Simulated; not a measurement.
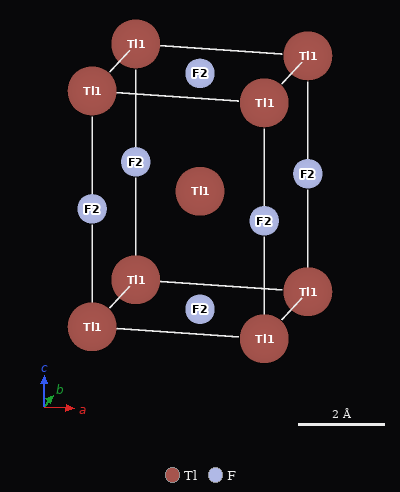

Figure 1. The structure (ball-and-stick view of the cell 2 times as large as that of the calculation, set on its symmetry axes, seen slightly off an axis; atoms are numbered from 1 in the order of the input).

Single-point calculation of TlF

- system: TlF (2 atoms in the cell)
- method: DFT PBE+D3(BJ), scalar-relativistic, plane waves, PAW, no spin polarisation

The structure derives from an entry of the Crystallography Open Database. Figures and captions count atoms from 1; the log counts them from 0 in places.

Input:
```yaml
crystal:
  lattice:
    - [-2.0829635409, 2.0829635409, 2.8769892427]
    - [2.0829635409, -2.0829635409, 2.8769892427]
    - [2.0829635409, 2.0829635409, -2.8769892427]
  atoms:
    - { symbol: Tl, position: [0.0, 0.0, 0.0] }
    - { symbol: F, position: [0.5, 0.5, 0.0] }
basis:
  ecutwfc: 520.0
kpoints:
  mp_grid: { grid: [8, 8, 8] }
hamiltonian:
  xc: pbe
  dispersion: d3bj
scf:
  occupations: { method: gaussian, width: 0.05 }
output:
  forces: true
  stress: true
  eigenvalues: true
```

Machine: 1 thread of Arm Neoverse V2, 24 GiB of memory available, shared host.

Launched with:
```bash
dft run input.yaml --threads 1 --pin off --max-ram 2048MiB --backend cpu --events-out ev --progress --plain --runs-dir out
```

The program's output:
```
Engine: dft, aarch64-unknown-linux-gnu
Pseudopotentials: kind: paw
Pseudopotential: Tl, paw, valence charge 13, recommended cutoff 420 eV (normal), Tl.paw
Pseudopotential: F, paw, valence charge 7, recommended cutoff 420 eV (normal), F.paw
Functional definition: PBE
  parameter kappa = 0.804
  parameter beta = 0.06672455060314922
  exchange = pbe_x(kappa = kappa, mu = beta*pi^2/3)
  correlation = pbe_c(beta = beta)
Crystal: 2 atoms, lattice volume = 49.930 Å³
Basis set: ecut = 520 eV, 1355 PW (Γ), exchange–correlation on 64×64×64 points (8 copies of the dense FFT grid, shifted against one another)
Bands: 14, of which v1, the nominal top of the filled ones, is band 10 counted from 1 (9 counted from 0)
Symmetry: 16 space group operations
Space group: I4/mmm (ITA 139), of the structure as read, at distance tolerance 3.7e-5 Å
k-points: 59 of 512
Non-local potential: Tl, projectors of the file, l = 0: 2, l = 1: 2, l = 2: 2, l = 3: 1
Non-local potential: F, projectors of the file, l = 0: 2, l = 1: 2, l = 2: 1
PAW form: soft (Blöchl's): semilocal exchange-correlation on the pseudo side does not see the compensation charge
PAW one-centre angular grid: Tl, 590 points (default); XC on 64 Gauss nodes
PAW one-centre angular grid: F, 110 points (default); XC on 64 Gauss nodes
Initial density: superposition of atomic densities (neutral atoms: chi_scale 0, normalization atom), corrected by the library's trained network
Initial wavefunctions: pseudopotential atomic-orbital guess
Functional: x = pbe(κ = 0.804, μ = 0.2195149727645171), c = pbe(β = 0.06672455060314922)
SCF iter   1: F=—  HF=-12253.480823 eV  |F-HF|=—  |Δ(HF+E_count)|=         —  Δρ=1.41e-3  dr2=1.14e-3  ethr=1.77e-3  ⟨swp⟩=6.0  Hψ=4618  notcnv=0
preconditioner: auto → none  [insulator: Δε(μ)=2.443 eV  Ē_g=14.697 eV  σ=0.050 eV  W_gap=1.00  n_scr=14 (ndim 8)  ℏωp=23.5 eV  f_vac=0.073  D(μ)=0.00/eV (n_scr^D=0)  ε∞_Penn≈3.6]
SCF iter   2: F=—  HF=-12253.480037 eV  |F-HF|=—  |Δ(HF+E_count)|=   7.86e-4  Δρ=1.69e-3  dr2=7.97e-4  ethr=5.68e-6  ⟨swp⟩=2.0  Hψ=1907  notcnv=0
SCF iter   3: F=—  HF=-12253.479866 eV  |F-HF|=—  |Δ(HF+E_count)|=   1.71e-4  Δρ=3.30e-4  dr2=2.46e-5  ethr=3.98e-6  ⟨swp⟩=2.0  Hψ=1416  notcnv=0
SCF iter   4: F=—  HF=-12253.479899 eV  |F-HF|=—  |Δ(HF+E_count)|=   3.36e-5  Δρ=6.91e-5  dr2=8.15e-7  ethr=1.23e-7  ⟨swp⟩=2.0  Hψ=1062  notcnv=0
iter 5 did not close the SCF: its close was put off for the readings that it lacked (scf_convergence_deferred on its scf_iter line)
SCF iter   5: F=-12253.479901 eV  HF=-12253.479901 eV  |F-HF|=1.70e-7  |Δ(HF+E_count)|=   2.00e-6  Δρ=1.44e-5  dr2=2.79e-8  ethr=4.07e-9  ⟨swp⟩=2.0  Hψ=1416  notcnv=0
SCF iter   6: F=-12253.479901 eV  HF=-12253.479901 eV  |F-HF|=6.37e-9  |Δ(HF+E_count)|=   1.74e-7  Δρ=3.21e-6  dr2=2.21e-9  ethr=1.39e-10  ⟨swp⟩=1.8  Hψ=2611  notcnv=0
WARN: dispersion: an atom stands within reach of a switch of its C6 between two reference coordination numbers of its element: through that C6 alone, e_disp changes by 0.025 eV or more while the distances to its neighbours run over a stretch of 0.05 Å that contains this geometry (sites counted from 0 in the run's list of atoms or, in a supercell that it derives, in that cell's: here a list of 2) — site 0 (Tl): coordination number 1.703 (about 1.40 to 2.01 with every neighbour 0.05 Å farther or nearer), switch near 1.428 between the references 1.930 (weight 0.90) and 0.927 (weight 0.10), e_disp changing by some 0.07 eV. This is how the published method behaves, and the energy and the forces stay consistent. Where you compare this geometry's total energy with another's, compare their components.e_disp too, and, where the geometries are yours to choose, keep both on one side of the switch, which a site's coordination number tells: a relaxation that ends in reach of it can search the other side under relax.adjacent_minimum: search, except where no move that the cell, the constraints and the symmetry allow carries the atom there
SCF 1 converged in 6 iterations: F = -12253.479901 eV  dr2 = 2.21e-9
  greatest PAW one-centre occupation: 0.969 electrons in one spin orbital (limit 2), on the Tl atom at site 0 (counted from 0), in its partial waves of l = 2
```

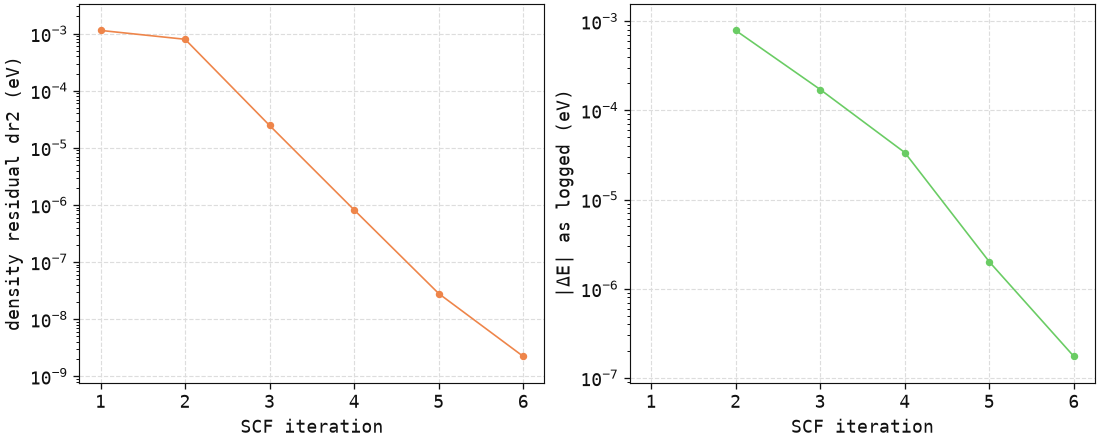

Figure 2. Convergence of the self-consistent field: density residual dr2 and size of the energy change against the SCF iteration. The residual falls at every step.

```
SCF converged after 6 iterations
Free energy (F): -12253.479901 eV
Harris-Foulkes:  -12253.479901 eV  (|F-HF|=6.37e-9)
Internal energy: -12253.479901 eV  (E = F + TS)
E sigma→0 (E₀):  -12253.479901 eV
Fermi energy:    4.920715 eV
--- Per-component energies (eV) ---
  E_band       = -75.689377
  E_kinetic    = 535.838231
  E_local      = -1640.913887  (includes V_loc(G=0)·N_el)
  E_nonlocal   = 391.436891
  E_hartree    = 608.182704
  E_xc         = -310.636543
  E_vxc        = -243.947733  (∫ρ·V_xc dr)
  E_paw        = -10361.860234  (= ΣΔE_a)
  E_vpaw       = -334.469705  (= ΣTr[D̂ρ^β])
  E_aug_tail   = 0.000705  (compensation charges beyond the density's cutoff)
  E_ewald      = -1475.160336
  E_disp       = -0.367432  (pairwise vdW)
  E_smearing   = -0.000000  (= −TS)
  E_closure    = -0.000000  (closes the sum)
  Σ components = -12253.479901   (vs F -12253.479901, Δ=0.00e0)
--- Forces (eV/Å), atoms counted from 1 ---
  atom   1  Tl    -0.00000000     0.00000000     0.00000000
  atom   2  F      0.00000000    -0.00000000    -0.00000000
  max |Σ_I F_I| component: 5.97e-29 eV/Å
--- Stress (GPa, compression-positive) ---
       -0.857815      -0.000000      -0.000000
       -0.000000      -0.857815       0.000000
       -0.000000       0.000000      -0.160027
  P = ⅓ Tr σ = -0.6252 GPa (-6.252 kbar)
--- Band table (eV; the first three rows and the last of 59) ---
  k-point 0: bands = ["-16.5000", "-5.5977", "-5.5973", "-5.5973", "-5.5228", "-5.4951", "-0.6865", "1.9084", "1.9654", "1.9654", "12.6093", "12.6093", "12.8685", "16.0783"]
  k-point 1: bands = ["-16.4927", "-5.6060", "-5.5826", "-5.5793", "-5.5369", "-5.4918", "-0.6621", "1.8762", "1.9375", "2.2460", "10.9803", "12.0289", "12.2293", "14.7107"]
  k-point 2: bands = ["-16.4775", "-5.6272", "-5.5524", "-5.5442", "-5.5339", "-5.4764", "-0.4361", "1.7868", "1.8585", "2.6206", "8.8580", "11.1805", "11.3287", "13.6174"]
  k-point 58: bands = ["-16.4589", "-5.6637", "-5.4970", "-5.4671", "-5.4671", "-5.4668", "1.0675", "1.2663", "1.6742", "1.6742", "7.9270", "10.3419", "10.3419", "12.5893"]
```

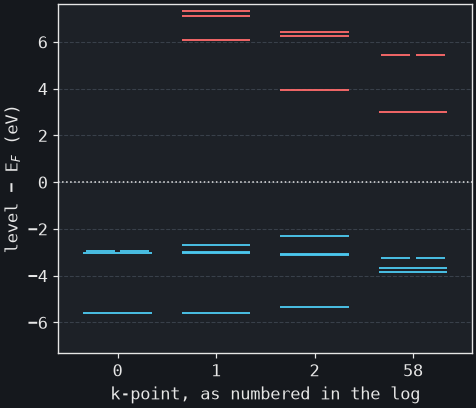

Figure 3. Kohn–Sham levels near the Fermi level (dotted) at the few k-points that the log prints; levels within 0.02 eV of each other stand side by side. Among these points the highest filled and lowest empty levels are 5.31 eV apart; the gap on the full mesh, 2.47 eV, has an edge at a point that isn't printed.

Summary:

| quantity | value |
| --- | --- |
| outcome | converged |
| space group (tolerance 0.01 Å) | I4/mmm (139) |
| electrons treated | 20 |
| free energy | −12253.4799 eV |
| Fermi energy | 4.921 eV |
| gap on the k-point mesh | 2.47 eV |
| pressure | −0.63 GPa |
| largest force (length of the vector) | under 0.001 eV/Å |
| wall time | 2.4 s |
| peak memory | 0.34 GiB |

Notes:

Spin–orbit coupling is left out, which matters for Tl.
